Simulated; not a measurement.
# CaF2 (Fluorite, Fm-3m) under uniaxial strain along [001]

Wanted: the shifts of the zone-centre modes of CaF2 (Fluorite, Fm-3m) with strain.

Calculated with an electronic-structure code; DFT LDA, scalar-relativistic, plane waves, PAW; PAW set soft_1.

### 1. The structure

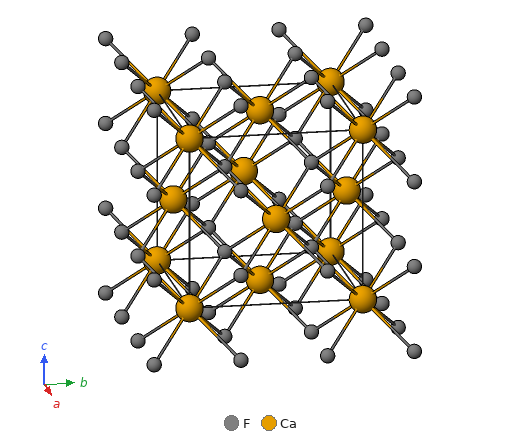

The starting structure, seen slightly off an axis (fluorine grey, calcium orange). This picture shows the conventional cell, with its axes. Some periodic images of atoms are drawn too.

### 2. Bringing the structure to rest

Harmonic phonons are second derivatives at a point where the forces vanish, and they are wanted at zero stress, so atoms and cell are relaxed first.

Input file input.yaml:

```yaml
crystal:
  lattice:
    - [0.0, 2.731, 2.731]
    - [2.731, 0.0, 2.731]
    - [2.731, 2.731, 0.0]
  atoms:
    - { symbol: F, position: [0.25, 0.25, 0.25] }
    - { symbol: F, position: [0.75, 0.75, 0.75] }
    - { symbol: Ca, position: [0.0, 0.0, 0.0] }
kpoints:
  mp_grid: { grid: [8, 8, 8] }
hamiltonian:
  xc: lda
  pseudopotentials: { kind: paw, paw: { folder: soft_1 }, xc_functional: pbe }
scf:
  occupations: { method: gaussian, width: 0.02 }
output:
  forces: true
  stress: true
  eigenvalues: true
  write_density: true
  write_potential: true
  elf: true
  volumetric_format: npy
relax:
  adjacent_minimum: "off"
  f_tol: 0.005
  max_steps: 80
  cell: { stress_tol: 0.05 }
```

Launch:

```bash
dft run input.yaml --threads 4 --pin off --max-ram 10240MiB --backend cpu --events-out ev --progress --plain --runs-dir out
```

Numbers of over 12 decimals in the logs are rounded to 6 here.

Output:

```text
Engine: dft, x86_64-unknown-linux-gnu
Pseudopotentials: kind: paw
Pseudopotential: F, paw, valence charge 7, recommended cutoff 420 eV (normal), soft_1/F.paw
Pseudopotential: Ca, paw, valence charge 10, recommended cutoff 420 eV (normal), soft_1/Ca.paw
Functional definition: SPW92
  exchange = slater_x
  correlation = pw_c
Crystal: 3 atoms, lattice volume = 40.738 Å³
Basis set: ecut = 420 eV, 821 PW (Γ)
Bands: 16, of which v1, the nominal top of the filled ones, is band 12 counted from 1 (11 counted from 0)
Symmetry: 48 space group operations
Space group: Fm-3m (ITA 225), of the structure as read, at distance tolerance 3.4e-5 Å
k-points: 29 of 512
Non-local potential: F, projectors of the file, l = 0: 2, l = 1: 2, l = 2: 1
Non-local potential: Ca, projectors of the file, l = 0: 3, l = 1: 2, l = 2: 2
PAW form: soft (Blöchl's): semilocal exchange-correlation on the pseudo side does not see the compensation charge
PAW frozen core: F, regenerated for the run's functional, and the local potential with it (the file was generated under x = pbe(κ = 0.804, μ = 0.219515), c = pbe(β = 0.066725))
PAW frozen core: Ca, regenerated for the run's functional, and the local potential with it (the file was generated under x = pbe(κ = 0.804, μ = 0.219515), c = pbe(β = 0.066725))
PAW one-centre angular grid: F, 110 points (default); XC on 64 Gauss nodes
PAW one-centre angular grid: Ca, 110 points (default); XC on 64 Gauss nodes
Initial density: superposition of atomic densities (chi_scale 0.1, normalization cell, long waves kept (reshape's long-wave potential 0.00 eV rms))
Initial wavefunctions: pseudopotential atomic-orbital guess
Functional: x = slater, c = lda
SCF iter   1: F=—  HF=-3370.083689 eV  |F-HF|=—  |Δ(HF+E_count)|=         —  Δρ=1.79e-1  dr2=1.23e1  ethr=3.10e-3  ⟨swp⟩=6.4  Hψ=2934  notcnv=0
preconditioner: auto → none  [insulator: Δε(μ)=3.983 eV  Ē_g=15.540 eV  σ=0.020 eV  W_gap=1.00  n_scr=14 (ndim 8)  ℏωp=27.3 eV  f_vac=0.000  D(μ)=0.00/eV (n_scr^D=0)  ε∞_Penn≈4.1]
SCF iter   2: F=—  HF=-3366.688719 eV  |F-HF|=—  |Δ(HF+E_count)|=    3.39e0  Δρ=4.38e-2  dr2=4.16e-1  ethr=3.10e-3  ⟨swp⟩=3.9  Hψ=1337  notcnv=0
SCF iter   3: F=—  HF=-3366.593305 eV  |F-HF|=—  |Δ(HF+E_count)|=   9.54e-2  Δρ=1.06e-2  dr2=2.67e-2  ethr=1.73e-3  ⟨swp⟩=2.1  Hψ=764  notcnv=0
SCF iter   4: F=—  HF=-3366.600297 eV  |F-HF|=—  |Δ(HF+E_count)|=   6.99e-3  Δρ=1.59e-3  dr2=9.69e-4  ethr=1.11e-4  ⟨swp⟩=3.0  Hψ=901  notcnv=0
SCF iter   5: F=—  HF=-3366.600597 eV  |F-HF|=—  |Δ(HF+E_count)|=   2.99e-4  Δρ=2.95e-4  dr2=2.40e-5  ethr=4.04e-6  ⟨swp⟩=2.1  Hψ=930  notcnv=0
SCF iter   6: F=—  HF=-3366.600589 eV  |F-HF|=—  |Δ(HF+E_count)|=   7.85e-6  Δρ=3.20e-5  dr2=2.43e-7  ethr=9.98e-8  ⟨swp⟩=2.0  Hψ=807  notcnv=0
SCF iter   7: F=-3366.600589 eV  HF=-3366.600589 eV  |F-HF|=7.21e-9  |Δ(HF+E_count)|=   6.06e-8  Δρ=3.74e-6  dr2=7.89e-9  ethr=4.17e-10  ⟨swp⟩=8.4  Hψ=3232  notcnv=0
SCF 1 converged in 7 iterations: F = -3366.600589 eV  dr2 = 7.89e-9
  greatest PAW one-centre occupation: 0.996 electrons in one spin orbital (limit 2), on the Ca atom at site 2 (counted from 0), in its partial waves of l = 0
relax step   1: F+E_penalty+E_count = -3366.60058861 eV  Δ(F+E_penalty+E_count) = +0.000e0 eV  max|allowed force component| = 4.240e-18 eV/Å  Δτ_max = 0.0000 Å  P = -6.478 GPa  Ω = 40.738 Å³  (7 SCF iters, dr2 threshold 1.00e-7 eV, accepted)
Crystal: 3 atoms, lattice volume = 38.184 Å³
Basis set: ecut = 420 eV, 725 PW (Γ)
Initial density: handed on by an earlier stage of this run
Initial wavefunctions: those handed on with the density
iter 1 solved again at ethr=5.97e-5 eV; its pass at ethr=3.10e-3 eV (dr2=1.43e-2 eV) is discarded
SCF iter   1: F=—  HF=-3366.675612 eV  |F-HF|=—  |Δ(HF+E_count)|=         —  Δρ=4.82e-3  dr2=1.45e-2  ethr=5.97e-5  ⟨swp⟩=1.1  Hψ=2887  notcnv=0
preconditioner: auto → none  [insulator: Δε(μ)=7.235 eV  Ē_g=18.392 eV  σ=0.020 eV  W_gap=1.00  n_scr=14 (ndim 8)  ℏωp=28.2 eV  f_vac=0.088  D(μ)=0.00/eV (n_scr^D=0)  ε∞_Penn≈3.3]
SCF iter   2: F=—  HF=-3366.670104 eV  |F-HF|=—  |Δ(HF+E_count)|=   5.51e-3  Δρ=3.87e-3  dr2=2.86e-3  ethr=5.97e-5  ⟨swp⟩=2.8  Hψ=872  notcnv=0
SCF iter   3: F=—  HF=-3366.669449 eV  |F-HF|=—  |Δ(HF+E_count)|=   6.55e-4  Δρ=1.21e-3  dr2=5.36e-4  ethr=1.19e-5  ⟨swp⟩=2.0  Hψ=895  notcnv=0
SCF iter   4: F=—  HF=-3366.669310 eV  |F-HF|=—  |Δ(HF+E_count)|=   1.39e-4  Δρ=3.12e-4  dr2=2.08e-5  ethr=2.23e-6  ⟨swp⟩=2.0  Hψ=743  notcnv=0
SCF iter   5: F=—  HF=-3366.669311 eV  |F-HF|=—  |Δ(HF+E_count)|=   8.24e-7  Δρ=3.60e-5  dr2=2.26e-7  ethr=1.25e-9  ⟨swp⟩=8.0  Hψ=3434  notcnv=0
SCF iter   6: F=-3366.669311 eV  HF=-3366.669311 eV  |F-HF|=2.52e-9  |Δ(HF+E_count)|=   1.18e-7  Δρ=2.92e-6  dr2=2.89e-9  ethr=9.43e-10  ⟨swp⟩=5.8  Hψ=2668  notcnv=0
SCF 2 converged in 6 iterations: F = -3366.669311 eV  dr2 = 2.89e-9
relax step   2: F+E_penalty+E_count = -3366.66931082 eV  Δ(F+E_penalty+E_count) = -6.872e-2 eV  max|allowed force component| = 3.778e-17 eV/Å  Δτ_max = 0.0000 Å  P = -0.798 GPa  Ω = 38.184 Å³  energy of the carried Pulay correction = +8.255e-3 eV  (6 SCF iters, dr2 threshold 3.00e-7 eV, accepted)
Crystal: 3 atoms, lattice volume = 37.851 Å³
iter 1 solved again at ethr=1.06e-6 eV; its pass at ethr=3.10e-3 eV (dr2=2.55e-4 eV) is discarded
SCF iter   1: F=—  HF=-3366.671281 eV  |F-HF|=—  |Δ(HF+E_count)|=         —  Δρ=6.37e-4  dr2=2.57e-4  ethr=1.06e-6  ⟨swp⟩=2.1  Hψ=2850  notcnv=0
preconditioner: auto → none  [insulator: Δε(μ)=7.354 eV  Ē_g=18.523 eV  σ=0.020 eV  W_gap=1.00  n_scr=14 (ndim 8)  ℏωp=28.3 eV  f_vac=0.092  D(μ)=0.00/eV (n_scr^D=0)  ε∞_Penn≈3.3]
SCF iter   2: F=—  HF=-3366.671181 eV  |F-HF|=—  |Δ(HF+E_count)|=   1.00e-4  Δρ=4.95e-4  dr2=4.79e-5  ethr=1.06e-6  ⟨swp⟩=2.0  Hψ=891  notcnv=0
SCF iter   3: F=—  HF=-3366.671170 eV  |F-HF|=—  |Δ(HF+E_count)|=   1.02e-5  Δρ=1.76e-4  dr2=1.05e-5  ethr=2.00e-7  ⟨swp⟩=2.0  Hψ=783  notcnv=0
SCF iter   4: F=—  HF=-3366.671168 eV  |F-HF|=—  |Δ(HF+E_count)|=   2.73e-6  Δρ=4.41e-5  dr2=4.21e-7  ethr=4.37e-8  ⟨swp⟩=2.0  Hψ=631  notcnv=0
SCF iter   5: F=-3366.671168 eV  HF=-3366.671168 eV  |F-HF|=2.33e-9  |Δ(HF+E_count)|=   8.53e-9  Δρ=4.99e-6  dr2=4.65e-9  ethr=1.25e-9  ⟨swp⟩=8.4  Hψ=3013  notcnv=0
SCF 3 converged in 5 iterations: F = -3366.671168 eV  dr2 = 4.65e-9
relax step   3: F+E_penalty+E_count = -3366.67116772 eV  Δ(F+E_penalty+E_count) = -1.857e-3 eV  max|allowed force component| = 5.050e-17 eV/Å  Δτ_max = 0.0000 Å  P = +0.094 GPa  Ω = 37.851 Å³  energy of the carried Pulay correction = +9.372e-3 eV  (5 SCF iters, dr2 threshold 3.00e-7 eV, accepted)
[...]
relax step   4: F+E_penalty+E_count = -3366.67106057 eV  Δ(F+E_penalty+E_count) = +1.072e-4 eV  max|allowed force component| = 3.547e-17 eV/Å  Δτ_max = 0.0000 Å  P = -0.001 GPa  Ω = 37.886 Å³  energy of the carried Pulay correction = +9.255e-3 eV  (4 SCF iters, dr2 threshold 2.21e-8 eV, accepted)
[...]
relax step   5: F+E_penalty+E_count = -3366.66516117 eV  Δ(F+E_penalty+E_count) = +5.899e-3 eV  max|allowed force component| = 4.240e-17 eV/Å  Δτ_max = 0.0000 Å  P = -0.343 GPa  Ω = 37.886 Å³  stress off target by 3.43e-1 GPa  SCF on the basis re-selected at this cell (its energy is not comparable with the rows above)  (6 SCF iters)
[...]
relax step   6: F+E_penalty+E_count = -3366.66570481 eV  Δ(F+E_penalty+E_count) = -5.436e-4 eV  max|allowed force component| = 4.703e-17 eV/Å  Δτ_max = 0.0000 Å  P = +0.004 GPa  Ω = 37.760 Å³  energy of the carried Pulay correction = +4.104e-4 eV  (4 SCF iters, dr2 threshold 2.95e-7 eV, accepted)
iter 1 solved again at ethr=8.86e-7 eV; its pass at ethr=3.10e-3 eV (dr2=2.13e-4 eV) is discarded
SCF iter   1: F=—  HF=-3366.665324 eV  |F-HF|=—  |Δ(HF+E_count)|=         —  Δρ=2.85e-5  dr2=7.75e-8  ethr=8.86e-7  ⟨swp⟩=2.2  Hψ=3951  notcnv=0
eigensolver tolerance schedule: the retry pair's looser diagonalisation over-reported the residual by 2742.42 of it (diagonalisation noise at 3.62 of the residual, at the tolerance the schedule requests for it); recorded, not acted on — ethr = c·dr2/N_el stays at c = 1.0e-1
preconditioner: auto → none  [insulator: Δε(μ)=7.379 eV  Ē_g=18.548 eV  σ=0.020 eV  W_gap=1.00  n_scr=14 (ndim 8)  ℏωp=28.3 eV  f_vac=0.092  D(μ)=0.00/eV (n_scr^D=0)  ε∞_Penn≈3.3]
SCF iter   2: F=—  HF=-3366.665324 eV  |F-HF|=—  |Δ(HF+E_count)|=   1.41e-7  Δρ=1.21e-5  dr2=1.90e-8  ethr=3.23e-10  ⟨swp⟩=2.3  Hψ=845  notcnv=0
SCF iter   3: F=—  HF=-3366.665324 eV  |F-HF|=—  |Δ(HF+E_count)|=   1.52e-9  Δρ=5.25e-6  dr2=4.95e-9  ethr=7.92e-11  ⟨swp⟩=2.0  Hψ=629  notcnv=0
SCF iter   4: F=—  HF=-3366.665324 eV  |F-HF|=—  |Δ(HF+E_count)|=   1.39e-9  Δρ=1.14e-6  dr2=2.91e-10  ethr=2.06e-11  ⟨swp⟩=2.0  Hψ=783  notcnv=0
SCF iter   5: F=-3366.665324 eV  HF=-3366.665324 eV  |F-HF|=4.55e-13  |Δ(HF+E_count)|=  6.50e-11  Δρ=2.17e-7  dr2=5.82e-12  ethr=1.00e-12  ⟨swp⟩=4.0  Hψ=2212  notcnv=0
SCF 7 converged in 5 iterations: F = -3366.665324 eV  dr2 = 5.82e-12
relax step   7: F+E_penalty+E_count = -3366.66532405 eV  Δ(F+E_penalty+E_count) = +3.808e-4 eV  max|allowed force component| = 5.050e-17 eV/Å  Δτ_max = 0.0000 Å  P = -0.009 GPa  Ω = 37.760 Å³  stress off target by 8.85e-3 GPa  SCF on the basis re-selected at this cell (its energy is not comparable with the rows above)  (5 SCF iters)
basis re-selected at this cell: Δ(F+E_penalty+E_count) = +3.808e-4 eV, ΔP = -0.013 GPa vs the last step (what re-selecting the basis moved, of the pressure what is left beyond the Pulay correction that the steps carried, after the strain that the cell walked since its last selection, with what the two solves' SCF thresholds leave and, on support functions, any second-order correction that the steps lacked; it is no m [...]
SCF converged after 5 iterations
Free energy (F): -3366.665324 eV
Harris-Foulkes:  -3366.665324 eV  (|F-HF|=4.55e-13)
Internal energy: -3366.665324 eV  (E = F + TS)
E sigma→0 (E₀):  -3366.665324 eV
Fermi energy:    7.353778 eV
--- Per-component energies (eV) ---
  E_band       = -173.708034
  E_kinetic    = 650.170018
  E_local      = -1737.758395  (includes V_loc(G=0)·N_el)
  E_nonlocal   = 272.366246
  E_hartree    = 609.317918
  E_xc         = -278.946263
  E_vxc        = -355.805440  (∫ρ·V_xc dr)
  E_paw        = -1207.081408  (= ΣΔE_a)
  E_vpaw       = -221.317700  (= ΣTr[D̂ρ^β])
  E_aug_tail   = 0.001427  (compensation charges beyond the density's cutoff)
  E_ewald      = -1675.244536
  E_core_change = 0.509669  (= ΣΔE_core)
  E_smearing   = -0.000000  (= −TS)
  E_closure    = -0.000000  (closes the sum)
  Σ components = -3366.665324   (vs F -3366.665324, Δ=0.00e0)
--- Forces (eV/Å), atoms counted from 1 ---
  atom   1  F     -0.00000000     0.00000000     0.00000000
  atom   2  F      0.00000000    -0.00000000    -0.00000000
  atom   3  Ca    -0.00000000     0.00000000    -0.00000000
  max |Σ_I F_I| component: 1.16e-17 eV/Å
--- Stress (GPa, compression-positive) ---
       -0.008848       0.000000      -0.000000
        0.000000      -0.008848       0.000000
       -0.000000       0.000000      -0.008848
  P = ⅓ Tr σ = -0.0088 GPa (-0.088 kbar)
--- Band table (eV; the first three rows and the last of 29) ---
  k-point 0: bands = [... 8 lower, 1.2480, 3.3924, 3.3924, 3.3924, 11.0432, 12.9857, 12.9857, 15.4658]
  k-point 1: bands = [... 8 lower, 1.4060, 3.1872, 3.3106, 3.3106, 11.4616, 13.0275, 13.0275, 15.2935]
  k-point 2: bands = [... 8 lower, 1.7776, 2.7606, 3.1069, 3.1069, 12.3835, 13.1244, 13.1244, 15.0115]
  k-point 28: bands = [... 8 lower, 2.5204, 2.5204, 3.3390, 3.5610, 12.1030, 13.6812, 13.9825, 13.9825]
--- Relaxed structure (5 steps of the walk, 5 accepted, 2 SCFs on fresh bases) ---
  F+E_penalty+E_count = -3366.66532405 eV   max|allowed force component| = 5.050e-17 eV/Å   (the final SCF, on the basis selected at the relaxed cell)
  cell:  # Å, volume = 37.7599 Å³
    - [0, 2.662769, 2.662769]
    - [2.662769, 0, 2.662769]
    - [2.662769, 2.662769, 0]
  atoms:
    - { symbol: F, position: [0.250000, 0.250000, 0.250000] }
    - { symbol: F, position: [0.75, 0.75, 0.75] }
    - { symbol: Ca, position: [0, 0, 0] }
```

Elapsed: 10 s, on 4 threads of Intel Xeon at 2.50GHz (Skylake/Cascade Lake), shared host; peak memory 0.33 GiB.

Relaxation path:

| step | energy less that of the first step (eV) | largest force component (eV/Å) | pressure (GPa) | volume (Å³) |
| --- | --- | --- | --- | --- |
| 1 | 0.0000 | 0.0000 | -6.48 | 40.74 |
| 2 | -0.0687 | 0.0000 | -0.80 | 38.18 |
| 3 | -0.0706 | 0.0000 | 0.09 | 37.85 |
| 4 | -0.0705 | 0.0000 | 0.00 | 37.89 |
| 5* | -0.0646 | 0.0000 | -0.34 | 37.89 |
| 6 | -0.0651 | 0.0000 | 0.00 | 37.76 |
| 7* | -0.0647 | 0.0000 | -0.01 | 37.76 |

Relaxation steps marked * repeat the geometry before them on a plane-wave basis chosen anew for their cell, so energy and pressure can jump there.

The run keeps the 48 symmetry operations that it works with, so distortions that break them were not tested.

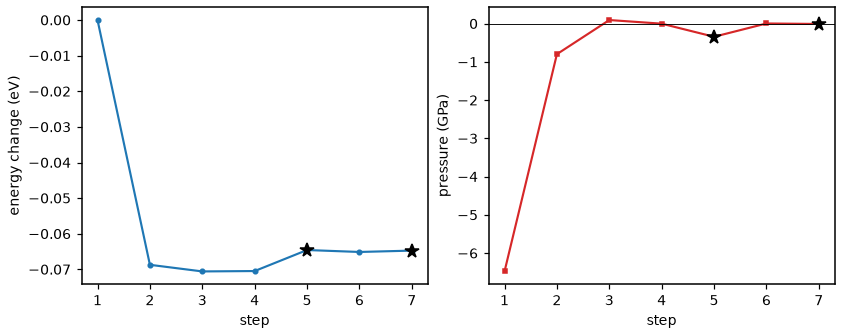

Energy and pressure along the relaxation. Stars mark steps on a basis chosen anew.

| conventional cell, symmetrised | before | after | change |
| --- | --- | --- | --- |
| a (Å) | 5.462 | 5.326 | -2.5 % |
| b (Å) | 5.462 | 5.326 | -2.5 % |
| c (Å) | 5.462 | 5.326 | -2.5 % |
| volume (Å³/atom) | 13.58 | 12.59 | -7.3 % |

Final coordinates:

```cif
data_structure
_symmetry_space_group_name_H-M 'P 1'
_symmetry_Int_Tables_number 1
_cell_length_a 3.7657
_cell_length_b 3.7657
_cell_length_c 3.7657
_cell_angle_alpha 60.000
_cell_angle_beta 60.000
_cell_angle_gamma 60.000
_cell_volume 37.76
loop_
_atom_site_label
_atom_site_type_symbol
_atom_site_fract_x
_atom_site_fract_y
_atom_site_fract_z
_atom_site_occupancy
F1 F 0.25000 0.25000 0.25000 1
F2 F 0.75000 0.75000 0.75000 1
Ca3 Ca 0.00000 0.00000 0.00000 1
```

This step gave:

```yaml
pressure: -0.008848 GPa
gap_on_the_k_mesh: 7.379 eV
volume_per_atom: 12.59 Å³
```

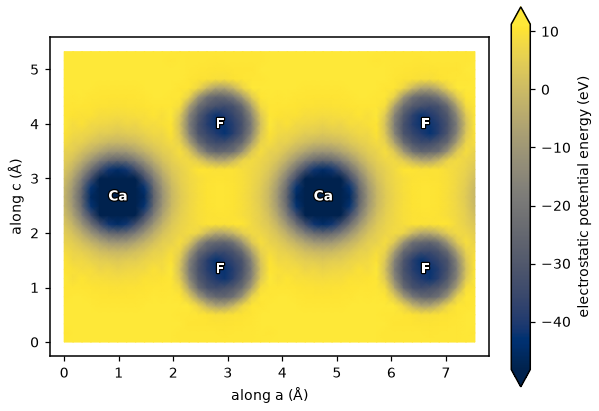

Electrostatic potential energy in the ac plane of a cell with a along [110], b along [-110] and c along [001] of the cube at fractional y = 0.000, with atoms of F and Ca within 0.2 Å of it. With pseudopotentials it is smooth inside the atoms' cores, unlike the true potential. The map starts off the cell's origin, so that atoms lie inside it.

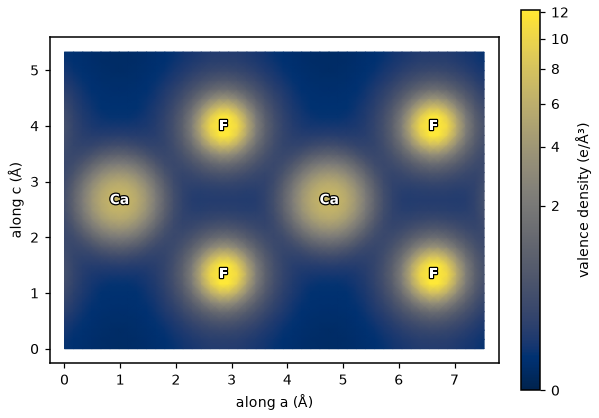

Valence density in the ac plane of a cell with a along [110], b along [-110] and c along [001] of the cube at fractional y = 0.000, with atoms of F and Ca within 0.2 Å of it. It is the smooth field of the valence electrons, not physical close to the nuclei. The map starts off the cell's origin, so that atoms lie inside it. The colour scale is stretched toward low values.

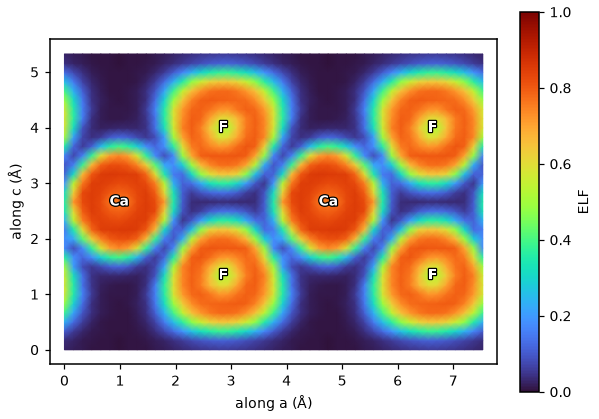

ELF in the ac plane of a cell with a along [110], b along [-110] and c along [001] of the cube at fractional y = 0.000, with atoms of F and Ca within 0.2 Å of it. It is the smooth field of the valence electrons, not physical close to the nuclei. The map starts off the cell's origin, so that atoms lie inside it.

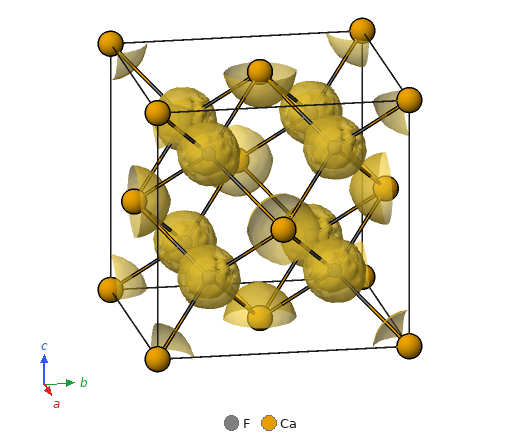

Surface of ELF = 0.78.

In this step the volume went from 13.58 to 12.59 Å³/atom.

### 3. Tight relaxation

Phonons need small forces and stress, so the relaxation is finished with tight tolerances on 8×8×8 k points.

input.yaml, the sections that differ from step 2:

```yaml
crystal:
  lattice:
    - [0.0, 2.6627689184, 2.6627689184]
    - [2.6627689184, 0.0, 2.6627689184]
    - [2.6627689184, 2.6627689184, 0.0]
  atoms:
    - { symbol: F, position: [0.25, 0.25, 0.25] }
    - { symbol: F, position: [0.75, 0.75, 0.75] }
    - { symbol: Ca, position: [0.0, 0.0, 0.0] }
scf:
  occupations: { method: fixed }
output:
  forces: true
  stress: true
  eigenvalues: true
relax:
  adjacent_minimum: "off"
  f_tol: 0.001
  max_steps: 60
  cell: { stress_tol: 0.01 }
# kpoints, hamiltonian: as in step 2
```

Output:

```text
[...]
Crystal: 3 atoms, lattice volume = 37.760 Å³
Basis set: ecut = 420 eV, 725 PW (Γ)
Bands: 16, of which v1, the nominal top of the filled ones, is band 12 counted from 1 (11 counted from 0)
Symmetry: 48 space group operations
[...]
k-points: 29 of 512
[...]
--- Relaxed structure (1 steps of the walk, 1 accepted, 1 SCFs on fresh bases) ---
[...]
cell:  # Å, volume = 37.7599 Å³
    - [0.0, 2.6627689184, 2.6627689184]
    - [2.6627689184, 0.0, 2.6627689184]
    - [2.6627689184, 2.6627689184, 0.0]
  atoms:
    - { symbol: F, position: [0.250000, 0.250000, 0.250000] }
    - { symbol: F, position: [0.75, 0.75, 0.75] }
    - { symbol: Ca, position: [0.0, 0.0, 0.0] }
[key lines of the parts left out:]
SCF converged after 6 iterations
Free energy (F): -3366.665324 eV
Fermi energy:    3.664293 eV
P = ⅓ Tr σ = -0.0088 GPa (-0.088 kbar)
```

Wall time 3.1 s (4 threads); peak memory 0.31 GiB.

Little changed from the start: no atom moved by 0.005 Å and no cell edge by 0.1 %.

Numbers from this step:

```
pressure : -0.008845 GPa
```

The forces vanish by symmetry and the pressure is -0.009 GPa, within the tolerances set. The cell now holds 12.59 Å³/atom.

(Continued in part 2 of 3.)

[Logs are printed without paths, hosts, clocks, repeated set-up lines and the standing remarks that a program may print on its own settings, such as how far it seeks lower states.]

[Hosts, paths, dates, database ids (printed as entryN), source tags and the programs' standing remarks are cut or masked in the printed files.]
